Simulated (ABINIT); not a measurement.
Optical-spectrum calculation, with input and output: CoSi2 (part 1 of 2)

- system: CoSi2 (3 atoms in the cell)
- method: Kohn-Sham DFT of a periodic cell, LDA, PseudoDojo NC SR LDA v0.4.1 standard, spin-polarised (ABINIT 10.8.3)

The structure derives from an entry of the Crystallography Open Database.

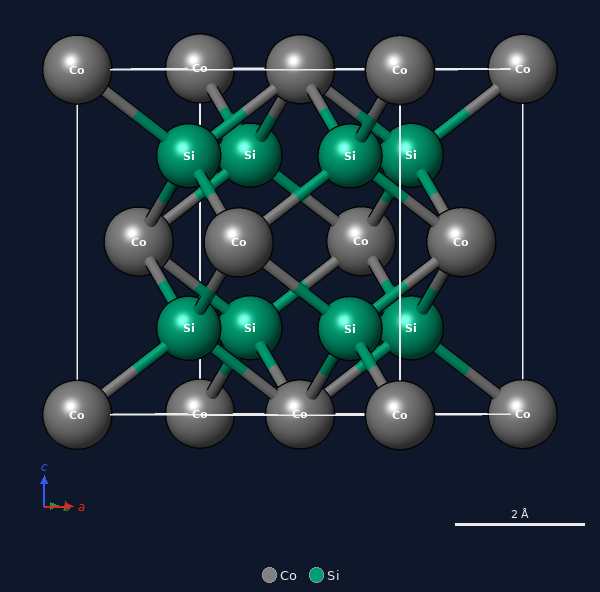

Fig. 1: The structure as given in the input (ball-and-stick view of the cell 4 times as large as that of the calculation, set on its symmetry axes, seen at an oblique angle). An atom can appear more than once, as a periodic image.

### Input
```
ndtset 3

pp_dirpath "./"
pseudos "Co.upf, Si.upf"

acell 3*1.0
rprim
     0.0000000000     5.0606865617     5.0606865617
     5.0606865617     0.0000000000     5.0606865617
     5.0606865617     5.0606865617     0.0000000000
ntypat 2
znucl 27 14
natom 3
typat 1 2 2
xred
            0.0            0.0            0.0
            3/4            3/4            3/4
            1/4            1/4            1/4

ecut 46.0

ngkpt 6 6 6
nshiftk 4
shiftk
     0.5000000000     0.5000000000     0.5000000000
     0.5000000000     0.0000000000     0.0000000000
     0.0000000000     0.5000000000     0.0000000000
     0.0000000000     0.0000000000     0.5000000000
istwfk *1

ixc 7

occopt 3
tsmear 0.05 eV

nsppol 2
spinat
     0.0000000000     0.0000000000     2.0000000000
     0.0000000000     0.0000000000     0.0000000000
     0.0000000000     0.0000000000     0.0000000000

nstep 80

iomode 3
prteig 0
prtebands 0

nband1 17
tolvrs1 1.0e-12
prtden1 1
prtwf1 0
kptopt1 1

iscf2 -3
getden2 1
nband2 22
nbdbuf2 4
tolwfr2 1.0e-12
nstep2 120
prtden2 0
kptopt2 1

optdriver3 8
wfk_task3 "wfk_optics_fullbz"
getwfk3 2
nband3 18
kptopt3 1
prtevk3 1
inclvkb3 2
```

### File optic.abi
```
&FILES
 ddkfile_1 = 'runo_DS3_1_EVK.nc',
 ddkfile_2 = 'runo_DS3_2_EVK.nc',
 ddkfile_3 = 'runo_DS3_3_EVK.nc',
 wfkfile = 'runo_DS3_WFK.nc'
/
&PARAMETERS
 broadening = 0.005512,
 domega = 0.002,
 maxomega = 0.8,
 scissor = 0.000000,
 tolerance = 0.002
/
&COMPUTATIONS
 num_lin_comp = 1,
 lin_comp = 11,
 num_nonlin_comp = 0
/
```

Launched with:
```bash
abinit run.abi > log 2>&1
optic optic.abi > optic.log 2>&1
```

### What the program printed
```
.Version 10.8.3 of ABINIT
 DATASET    1 : space group Fm -3 m (#225); Bravais cF (face-center cubic)
================================================================================
 Values of the parameters that define the memory need for DATASET  1.
     intxc =       0    ionmov =       0      iscf =       7    lmnmax =       6
     lnmax =       6     mgfft =      45  mpssoang =       3    mqgrid =    3001
     natom =       3  nloc_mem =       1    nspden =       2   nspinor =       1
    nsppol =       2      nsym =      48    n1xccc =    2501    ntypat =       2
    occopt =       3   xclevel =       1
       mpw =        3882          nfft =       91125          nkpt =          28
================================================================================
================================================================================

 DATASET    2 : space group Fm -3 m (#225); Bravais cF (face-center cubic)
================================================================================
 Values of the parameters that define the memory need for DATASET  2.
     intxc =       0    ionmov =       0      iscf =      -3    lmnmax =       6
     lnmax =       6     mgfft =      45  mpssoang =       3    mqgrid =    3001
     natom =       3  nloc_mem =       1    nspden =       2   nspinor =       1
    nsppol =       2      nsym =      48    n1xccc =    2501    ntypat =       2
    occopt =       3   xclevel =       1
       mpw =        3882          nfft =       91125          nkpt =          28
================================================================================
================================================================================

 DATASET    3 : space group Fm -3 m (#225); Bravais cF (face-center cubic)
================================================================================
 Values of the parameters that define the memory need for DATASET  3.
     intxc =       0    ionmov =       0      iscf =       7    lmnmax =       6
     lnmax =       6     mgfft =      45  mpssoang =       3    mqgrid =    3001
     natom =       3  nloc_mem =       1    nspden =       2   nspinor =       1
    nsppol =       2      nsym =      48    n1xccc =    2501    ntypat =       2
    occopt =       3   xclevel =       1
       mpw =        3882          nfft =       91125          nkpt =          28
================================================================================
================================================================================

--------------------------------------------------------------------------------
------------- Echo of variables that govern the present computation ------------
--------------------------------------------------------------------------------
 -outvars: echo values of preprocessed input variables --------
            acell      1.0000000000E+00  1.0000000000E+00  1.0000000000E+00 Bohr
              amu      5.89332000E+01  2.80855000E+01
             ecut      4.60000000E+01 Hartree
           getden1          0
           getden2          1
           getden3          0
           getwfk1          0
           getwfk2          0
           getwfk3          2
             iscf1          7
             iscf2         -3
             iscf3          7
              ixc           7
           jdtset        1    2    3
         kptrlatt        6   -6    6     -6    6    6     -6   -6    6
          kptrlen      6.07282387E+01
            natom           3
            nband1         17
            nband2         22
            nband3         18
           nbdbuf1          0
           nbdbuf2          4
           nbdbuf3          0
           ndtset           3
            ngfft          45      45      45
             nkpt          28
           nspden           2
           nsppol           2
            nstep1         80
            nstep2        120
            nstep3         80
             nsym          48
           ntypat           2
           occopt           3
        optdriver1          0
        optdriver2          0
        optdriver3          8
           prtden1          1
           prtden2          0
           prtden3          1
        prtebands           0
           prteig           0
           prtevk1          0
           prtevk2          0
           prtevk3          1
            prtwf1          0
            prtwf2          1
            prtwf3          1
            rprim      0.0000000000E+00  5.0606865617E+00  5.0606865617E+00
                       5.0606865617E+00  0.0000000000E+00  5.0606865617E+00
                       5.0606865617E+00  5.0606865617E+00  0.0000000000E+00
           shiftk      5.00000000E-01  5.00000000E-01  5.00000000E-01
          spgroup         225
           spinat      0.0000000000E+00  0.0000000000E+00  2.0000000000E+00
                       0.0000000000E+00  0.0000000000E+00  0.0000000000E+00
                       0.0000000000E+00  0.0000000000E+00  0.0000000000E+00
           tolvrs1     1.00000000E-12
           tolvrs2     0.00000000E+00
           tolvrs3     0.00000000E+00
           tolwfr1     0.00000000E+00
           tolwfr2     1.00000000E-12
           tolwfr3     0.00000000E+00
           tsmear      1.83746611E-03 Hartree
            typat      1  2  2
         wfk_task1          0
         wfk_task2          0
         wfk_task3          7
           xangst      0.0000000000E+00  0.0000000000E+00  0.0000000000E+00
                       4.0169999972E+00  4.0169999972E+00  4.0169999972E+00
                       1.3389999991E+00  1.3389999991E+00  1.3389999991E+00
            xcart      0.0000000000E+00  0.0000000000E+00  0.0000000000E+00
                       7.5910298426E+00  7.5910298426E+00  7.5910298426E+00
                       2.5303432808E+00  2.5303432808E+00  2.5303432808E+00
             xred      0.0000000000E+00  0.0000000000E+00  0.0000000000E+00
                       7.5000000000E-01  7.5000000000E-01  7.5000000000E-01
                       2.5000000000E-01  2.5000000000E-01  2.5000000000E-01
            znucl       27.00000   14.00000

================================================================================

 chkinp: Checking input parameters for consistency, jdtset=   1.

 chkinp: Checking input parameters for consistency, jdtset=   2.

 chkinp: Checking input parameters for consistency, jdtset=   3.

================================================================================
== DATASET  1 ==================================================================

--- !DatasetInfo
iteration_state: {dtset: 1, }
dimensions: {natom: 3, nkpt: 28, mband: 17, nsppol: 2, nspinor: 1, nspden: 2, mpw: 3882, }
cutoff_energies: {ecut:  46.0, pawecutdg:  -1.0, }
electrons: {nelect:   2.50000000E+01, charge:   0.00000000E+00, occopt:   3.00000000E+00, tsmear:   1.83746611E-03, }
meta: {optdriver: 0, ionmov: 0, optcell: 0, iscf: 7, paral_kgb: 0, }
...

 Exchange-correlation functional for the present dataset will be:
  LDA: Perdew-Wang 92 LSD fit to Ceperley-Alder data - ixc=7
  J.P.Perdew and Y.Wang, PRB 45, 13244 (1992)

 Real(R)+Recip(G) space primitive vectors, cartesian coordinates (Bohr,Bohr^-1):
 R(1)=  0.0000000  5.0606866  5.0606866  G(1)= -0.0988008  0.0988008  0.0988008
 R(2)=  5.0606866  0.0000000  5.0606866  G(2)=  0.0988008 -0.0988008  0.0988008
 R(3)=  5.0606866  5.0606866  0.0000000  G(3)=  0.0988008  0.0988008 -0.0988008
 Unit cell volume ucvol=  2.5921392E+02 bohr^3
 Angles (23,13,12)=  6.00000000E+01  6.00000000E+01  6.00000000E+01 degrees

 getcut: wavevector=  0.0000  0.0000  0.0000  ngfft=  45  45  45
         ecut(hartree)=     46.000   => boxcut(ratio)=   2.01365

--- Pseudopotential description ------------------------------------------------
- pspini: atom type   1  psp file is ./Co.upf
  27.00000  17.00000  201201                  znucl, zion, pspdat
12 -1012 2 -1 1372                            pspcod,pspxc,lmax,lloc,mmax
     nproj     2     2     2

- pspini: atom type   2  psp file is ./Si.upf
  14.00000   4.00000  180309                  znucl, zion, pspdat
12 -1012 2 -1 1510                            pspcod,pspxc,lmax,lloc,mmax
     nproj     2     2     2

   8.06564348E+02                                ecore*ucvol(ha*bohr**3)
--------------------------------------------------------------------------------

================================================================================

--- !BeginCycle
iteration_state: {dtset: 1, }
solver: {iscf: 7, nstep: 80, nline: 4, wfoptalg: 0, }
tolerances: {tolvrs: 1.00E-12, }
...

     iter   Etot(hartree)      deltaE(h)  residm     vres2   difmagsph maxmagsph
 ETOT  1  -160.73249287938    -1.607E+02 2.353E-01 7.194E+02 4.448E-01 4.448E-01
 ETOT  2  -159.17785062051     1.555E+00 8.363E-02 2.575E+04 3.861E-01 5.875E-02
 ETOT  3  -160.79152069673    -1.614E+00 7.045E-03 7.308E+03 6.173E-02 1.205E-01
 ETOT  4  -160.21258324423     5.789E-01 2.912E-03 1.468E+04 1.857E-02 1.019E-01
 ETOT  5  -160.79156567921    -5.790E-01 2.366E-02 7.586E+03 1.628E-02 8.563E-02
 ETOT  6  -161.30746309781    -5.159E-01 1.565E-03 1.336E+03 9.803E-03 7.582E-02
 ETOT  7  -161.39384114496    -8.638E-02 1.868E-03 3.672E+02 5.680E-02 1.902E-02
 ETOT  8  -161.41184580411    -1.800E-02 1.119E-03 1.515E+02 1.071E-03 1.795E-02
 ETOT  9  -161.42395778076    -1.211E-02 2.443E-03 7.553E+00 8.820E-03 9.133E-03
 ETOT 10  -161.42433589224    -3.781E-04 1.211E-03 3.151E+00 3.981E-03 5.152E-03
 ETOT 11  -161.42459780256    -2.619E-04 9.109E-04 7.064E-03 4.935E-03 2.170E-04
 ETOT 12  -161.42459825266    -4.501E-07 3.292E-04 3.162E-03 5.128E-04 2.958E-04
 ETOT 13  -161.42459860631    -3.536E-07 1.641E-04 6.043E-05 2.873E-04 8.482E-06
 ETOT 14  -161.42459861134    -5.038E-09 7.913E-05 3.380E-06 3.049E-05 2.201E-05
 ETOT 15  -161.42459861166    -3.165E-10 6.585E-05 6.204E-07 2.445E-05 2.443E-06
 ETOT 16  -161.42459861172    -5.494E-11 3.492E-05 7.623E-09 1.925E-06 5.174E-07
 ETOT 17  -161.42459861171     2.188E-12 2.831E-05 1.945E-11 7.115E-07 1.941E-07
 ETOT 18  -161.42459861172    -2.160E-12 1.500E-05 5.452E-12 1.515E-07 4.253E-08
 ETOT 19  -161.42459861171     4.150E-12 1.204E-05 6.992E-14 3.513E-08 0.000E+00

 At SCF step   19       vres2   =  6.99E-14 < tolvrs=  1.00E-12 =>converged.

 Cartesian components of stress tensor (hartree/bohr^3)
  sigma(1 1)=  3.00007398E-04  sigma(3 2)=  0.00000000E+00
  sigma(2 2)=  3.00007398E-04  sigma(3 1)=  0.00000000E+00
  sigma(3 3)=  3.00007398E-04  sigma(2 1)=  0.00000000E+00

--- !ResultsGS
iteration_state: {dtset: 1, }
comment   : Summary of ground state results
lattice_vectors:
- [  0.0000000,   5.0606866,   5.0606866, ]
- [  5.0606866,   0.0000000,   5.0606866, ]
- [  5.0606866,   5.0606866,   0.0000000, ]
lattice_lengths: [   7.15689,    7.15689,    7.15689, ]
lattice_angles: [ 60.000,  60.000,  60.000, ] # degrees, (23, 13, 12)
lattice_volume:   2.5921392E+02
convergence: {deltae:  4.150E-12, res2:  6.992E-14, residm:  1.204E-05, diffor: null, }
etotal    :  -1.61424599E+02
entropy   :   0.00000000E+00
fermie    :   3.42709388E-01
cartesian_stress_tensor: # hartree/bohr^3
- [  3.00007398E-04,   0.00000000E+00,   0.00000000E+00, ]
- [  0.00000000E+00,   3.00007398E-04,   0.00000000E+00, ]
- [  0.00000000E+00,   0.00000000E+00,   3.00007398E-04, ]
pressure_GPa:  -8.8265E+00
xred      :
- [  0.0000E+00,   0.0000E+00,   0.0000E+00, Co]
- [  7.5000E-01,   7.5000E-01,   7.5000E-01, Si]
- [  2.5000E-01,   2.5000E-01,   2.5000E-01, Si]
cartesian_forces: # hartree/bohr
- [ -0.00000000E+00,  -0.00000000E+00,  -0.00000000E+00, ]
- [ -0.00000000E+00,  -0.00000000E+00,  -0.00000000E+00, ]
- [ -0.00000000E+00,  -0.00000000E+00,  -0.00000000E+00, ]
force_length_stats: {min:   0.00000000E+00, max:   0.00000000E+00, mean:   0.00000000E+00, }
...

 Integrated electronic and magnetization densities in atomic spheres:
 ------------------------------------------------------------------------------------------------------------
 Radius=ratsph(iatom), smearing ratsm=  0.0000. Diff(up-dn)=approximate z local magnetic moment.
    Atom    Radius    up_density   dn_density  Total(up+dn)  Diff(up-dn)
    1 Co   2.00000     7.783389     7.783389     15.566778     0.000000
    2 Si   2.00000     0.886286     0.886286      1.772571    -0.000000
    3 Si   2.00000     0.886286     0.886286      1.772571    -0.000000
```
